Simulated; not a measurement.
# Charge state +2 of Sb_Al in AlN (P6_3mc), part 2 of 2

Aim: the structure, spin and electronic states of Sb_Al in AlN (P6_3mc) with charge +2. The model is a cell of 72 host atoms with 1 Al taken out and 1 Sb put in.

Plane-wave PAW DFT, r2SCAN; relaxation and single points of a defect supercell at fixed charge in a uniform background.

So far: Starting point; Relaxing the atoms, r2SCAN.

## 3. Levels and charges at this geometry

Level of this step: plane-wave PAW DFT, r2SCAN; single point of a charged defect supercell on the structure relaxed with r2SCAN; PAW set soft_1.

The relaxed structure is kept and the sampling changed to a 2×2×2 shifted mesh. This run also reports how far each state near the gap is spread.

The sampling is now a 2×2×2 shifted mesh.

qp2.point/input.yaml reads:

```yaml
crystal:
  checkpoint: "../qp2.relax.run"
  host: checkpoint
total_charge: 2
basis:
  ecutwfc: 500
  xc_grid: 2
hamiltonian:
  xc: r2scan
  pseudopotentials: { kind: paw, paw: { folder: soft_1 } }
kpoints:
  mp_grid: { grid: [2, 2, 2], shift: [0.5, 0.5, 0.5] }
scf:
  occupations: { method: fermi_dirac, width: 0.01 }
  max_iter: 100
output:
  forces: true
  eigenvalues: true
  charged_corrections:
    epsilon: [4.49, 4.49, 4.72]
    static_epsilon: [8.15, 8.15, 9.65]
    defect_position: [0.444444, 0.555556, 0.499602]
  eigenstates: { localisation: true }
  populations: true
  band_densities: [{ bands: [v1, v1] }, { bands: [c1, c1] }]
  write_density: true
  write_potential: true
  volumetric_format: npy
checkpoint:
  read: "../qp2.relax.run"
  write: "../qp2.point.run"
  compress: false
  write_wavefunctions: false
  write_every: 100000
```

On the command line:

```console
$ dft run input.yaml --threads 4 --pin off --max-ram 7536MiB --backend cpu --events-out ev --progress --plain --runs-dir out
```

Numbers of over 12 decimals in the logs are rounded to 6 here.

The program printed:

```text
[...]
crystal.checkpoint: the structure is that of <dir>, a `relax` run, at its step 5: its result, under r2scan at a charge of 2 e; 72 atoms read, 0 with a starting moment; crystal.structure_sha256 for this input is
[...]
Crystal: 72 atoms, lattice volume = 748.907 Å³
Basis set: ecut = 500 eV, 18913 PW (Γ), exchange–correlation on 144×144×150 points (8 copies of the dense FFT grid, shifted against one another)
Bands: 221, of which v1, the nominal top of the filled ones, is band 149 counted from 1 (148 counted from 0)
Symmetry: 1 space group operations
[...]
k-points: 4 of 8 (time reversal used)
[...]
Stability of the state it starts from, as read at its close in the unpolarized treatment: not read negative (Ritz values of 1 − χ₀K, real part plus size of imaginary part, from 0.98 to 1.4, by its mixing steps under no symmetry)
[...]
SCF iter   6: F=-39397.518739 eV  HF=-39397.518739 eV  |F-HF|=2.34e-8  |Δ(HF+E_count)|=   4.64e-7  Δρ=3.45e-6  dr2=6.53e-8  dr2_τ=7.08e-9  ethr=3.36e-11  ⟨swp⟩=10.5  Hψ=6365  notcnv=0
SCF 1 converged in 6 iterations: F = -39397.518739 eV  dr2 = 6.53e-8
[...]
SCF converged after 6 iterations
Free energy (F): -39397.518739 eV
[...]
Internal energy: -39397.518739 eV  (E = F + TS)
E sigma→0 (E₀):  -39397.518739 eV
Fermi energy:    9.021980 eV
[...]
--- Forces (eV/Å), atoms counted from 1 ---
  atom   1  Al     0.01763388    -0.01816420    -0.01546253
  atom   2  Al    -0.05206944     0.00041254    -0.03216457
  [... 6 atoms left out ...]
  atom   9  Al     0.02027420    -0.01772557    -0.02186343
  [... 1 atom left out ...]
  atom  11  N      0.07442459     0.08118975     0.00707530
  [... 1 atom left out ...]
  atom  13  Al     0.01849559    -0.02220477    -0.01880836
  [... 20 atoms left out ...]
  atom  34  Sb     0.00025301     0.00585372    -0.01778904
  atom  35  N      0.03146040    -0.02397359     0.01004805
  atom  36  N     -0.03857080     0.02560361     0.02321655
  atom  37  Al     0.03471823    -0.02268395    -0.03154283
  [... 2 atoms left out ...]
  atom  40  N     -0.03777440     0.02831380     0.01153871
  [... 2 atoms left out ...]
  atom  43  N     -0.03526356    -0.10860621     0.00939847
  [... 1 atom left out ...]
  atom  45  Al     0.02529014    -0.01376965    -0.01607195
  [... 27 atoms left out ...]
  max |Σ_I F_I| component: 4.64e-2 eV/Å
[...]
F Makov-Payne    = n/a  (the rows are of the electrons' constant alone; dft place-levels tells what screens the charge)
[...]
--- Band table (eV) ---
[...]
[... further k-points left out ...]
--- Löwdin populations: 72 sites ---
  site symbol       q [e]
     0     Al      1.8434
     1     Al      1.8580
  [... 6 atoms left out ...]
     8     Al      1.8543
  [... 1 atom left out ...]
    10      N      5.9848
  [... 1 atom left out ...]
    12     Al      1.8590
  [... 20 atoms left out ...]
    33     Sb     13.0163
    34      N      5.9863
    35      N      6.0625
    36     Al      1.8588
  [... 2 atoms left out ...]
    39      N      5.9888
  [... 2 atoms left out ...]
    42      N      5.9848
  [... 1 atom left out ...]
    44     Al      1.8591
  [... 27 atoms left out ...]
  spilling = 0.008079 (of n_electrons = 298.000000)
--- Band densities, each state counted as filled ---
  window                                       electrons  max residual (eV)  cut levels
  bands: [v1, v1]                               2.000000             1.6e-9           0
  bands: [c1, c1]                               2.000000             1.8e-4           0
```

Elapsed: 39 s, on 4 threads of Intel Xeon Platinum 8488C (Sapphire Rapids), shared host; peak memory 4.1 GiB.

Under r2SCAN at a 2×2×2 shifted mesh the largest force component on this structure is 0.11 eV/Å, so it isn't at rest in these settings.

From eigenstates.tsv, first k-point; energies on the run's zero. The participation number counts the atoms that a state is spread over, of 72; bands count from 0.

```tsv
spin	band	energy (eV)	occupation	participation	largest share on	share
both	143	6.684	2.00	35.3	N55	0.06
both	144	6.694	2.00	34.0	N39	0.06
both	145	6.814	2.00	42.7	N4	0.04
both	146	6.888	2.00	35.6	N23	0.05
both	147	6.930	2.00	36.3	N52	0.05
both	148	7.026	2.00	38.8	N20	0.05
both	149	11.157	0.00	7.3	Sb34	0.26
both	150	12.534	0.00	15.1	Sb34	0.20
both	151	12.650	0.00	14.3	Sb34	0.21
both	152	12.973	0.00	18.8	Sb34	0.18
both	153	13.312	0.00	65.7	Al1	0.03
```

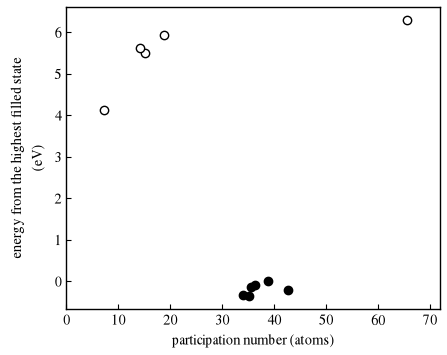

States next to the filling edge at the first k-point: energy against spread. Filled marks are occupied, open marks empty.

Under r2SCAN at the first k-point of a 2×2×2 shifted mesh, the highest filled state is spread over 39 of 72 atoms, and the lowest empty one, 4.13 eV above it, is spread over 7 of 72 atoms.

Löwdin populations of the atoms near the centre, and their excess over far atoms of the same element, which can also hold differences between inequivalent host sites (the log counts sites from 0):

```tsv
atom	distance from the centre (Å)	electrons	excess
Sb34	0.02	13.016	-
N35	1.97	5.986	-0.072
N40	1.97	5.989	-0.070
N11	1.98	5.985	-0.074
N43	1.98	5.985	-0.074
N36	3.04	6.062	0.004
Al13	3.15	1.859	0.013
Al37	3.15	1.859	0.012
```

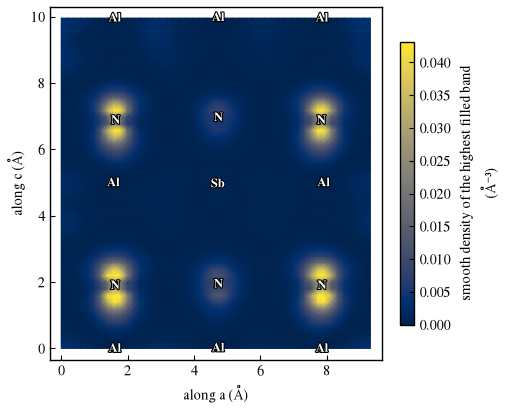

Smooth density of the highest filled band in the ac plane at fractional y = 0.556, through the centre, with atoms of Al and N and Sb within 0.45 Å of it.

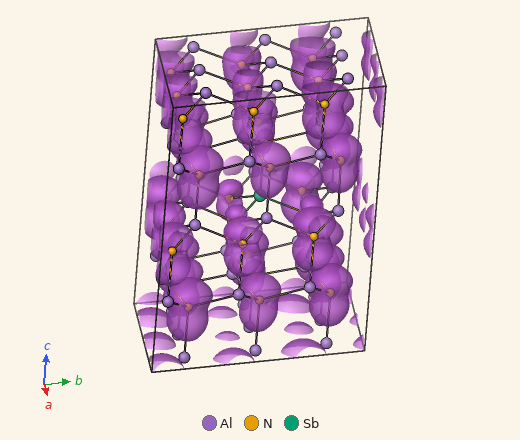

Surface of smooth density of the highest filled band = 0.0053 Å⁻³, which holds about 70 % of the integral of its size.

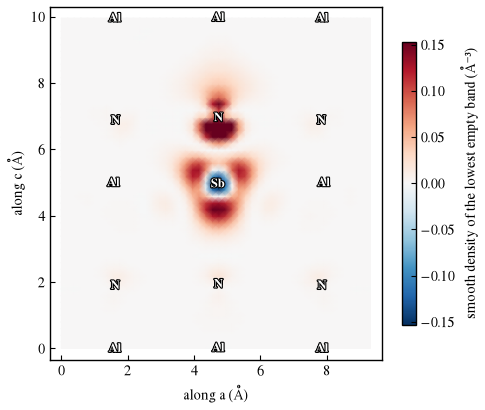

Smooth density of the lowest empty band in the ac plane at fractional y = 0.556, through the centre, with atoms of Al and N and Sb within 0.45 Å of it.

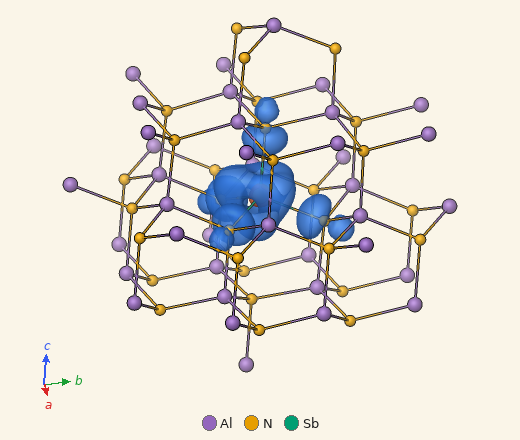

Surfaces of smooth density of the lowest empty band = ±0.053 Å⁻³, which hold about 50 % of the integral of its size. The two colours are the two signs. Atoms within 5.5 Å of the centre are drawn.

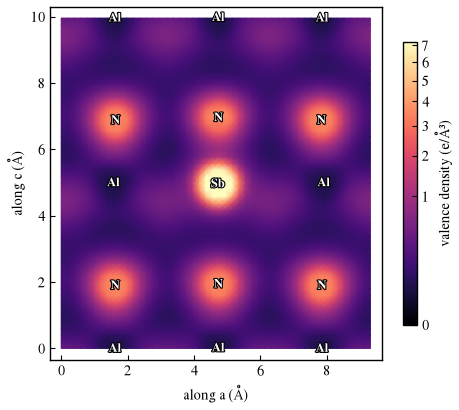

Valence density in the ac plane at fractional y = 0.556, through the centre, with atoms of Al and N and Sb within 0.45 Å of it. It is the smooth field of the valence electrons, not physical close to the nuclei. The colour scale is stretched toward low values.

From the caveats of place-levels on the r2SCAN run of this state at a 2×2×2 shifted mesh, each cut to its opening words:

- charge +2: it parts from the run that its charge is read beside by 2 carriers, of which the mean alone is read, by its potential at epsilon [4.49, 4.49, 4.72], taken for [...]
- charge +2: its alignment with the host at atomic sites is doubtful: the mean over the far sites moves by -0.0512 eV from their farther parts to their nearer, more than [...]
- charge +2: its displacements don't fall off away from the defect: farther atoms stand 0.014 Å off the host's places

## 4. Summary of results

| Property | Result |
| --- | --- |
| charge | +2 |
| total moment | none, the run has no spin polarisation |
| energy gained in the first finished relaxation of this state as set up | 2.86 eV, from the randomly displaced start |
| largest displacement from the ideal sites | 0.10 Å |
| neighbours of Sb34 | N 1.97, N 1.97, N 1.97, N 1.99, N 3.02, Al 3.15, Al 3.15, Al 3.15, Al 3.16, Al 3.16, Al 3.17, Al 3.17, Al 3.17, Al 3.17 Å |
| correction by place-levels, image charge and alignment (r2SCAN) | 1.67 eV |
| move of Sb34 off its site | 0.02 Å |
| highest filled state at the first k-point | spread over 39 of 72 atoms |
| lowest empty state at the first k-point | 4.13 eV above it, spread over 7 of 72 atoms |

In words: At charge +2 the cell relaxes by 2.86 eV from its start (a figure that depends in part on that start) in its first finished relaxation; after the last one (r2SCAN) atoms stand up to 0.10 Å from the ideal sites; at the first k-point the highest filled state is spread over 39 of 72 atoms and the lowest empty one lies 4.13 eV above it. place-levels (r2SCAN) holds charge +2 at 0 μB, and puts (+2/+1) at 2.58 eV (no change of the lowest state) above the valence top, with a gap of 4.88 eV. The energy fell by 2.860 eV from the randomly displaced start; against the sites as typed, Al41 ends farthest off, by 0.10 Å, once the mean shift is taken out. Against a neutral run at the same places, place-levels reads the difference in charge as narrow (1.32 Å where it is widest against the cell, wide from 1.40 Å); the carrier so read can be that of either run. What this leaves open: r2SCAN makes the gap too small and tends to spread out bound carriers; spin–orbit coupling, which can matter with heavy atoms, is left out; force components of up to 0.11 eV/Å remain in a run at the final settings.

[Logs are printed without paths, hosts, clocks, repeated set-up lines and the standing remarks that a program may print on its own settings, such as how far it seeks lower states.]

[Hosts, paths, dates, database ids (printed as entryN), source tags and the programs' standing remarks are cut or masked in the printed files.]

[A defect's name tells the site on which it was built; relaxed atoms can leave that site.]

[For some hosts the program warned that the k-mesh of the response run may be too coarse for force constants and the static dielectric constant; such warnings are not shown here.]
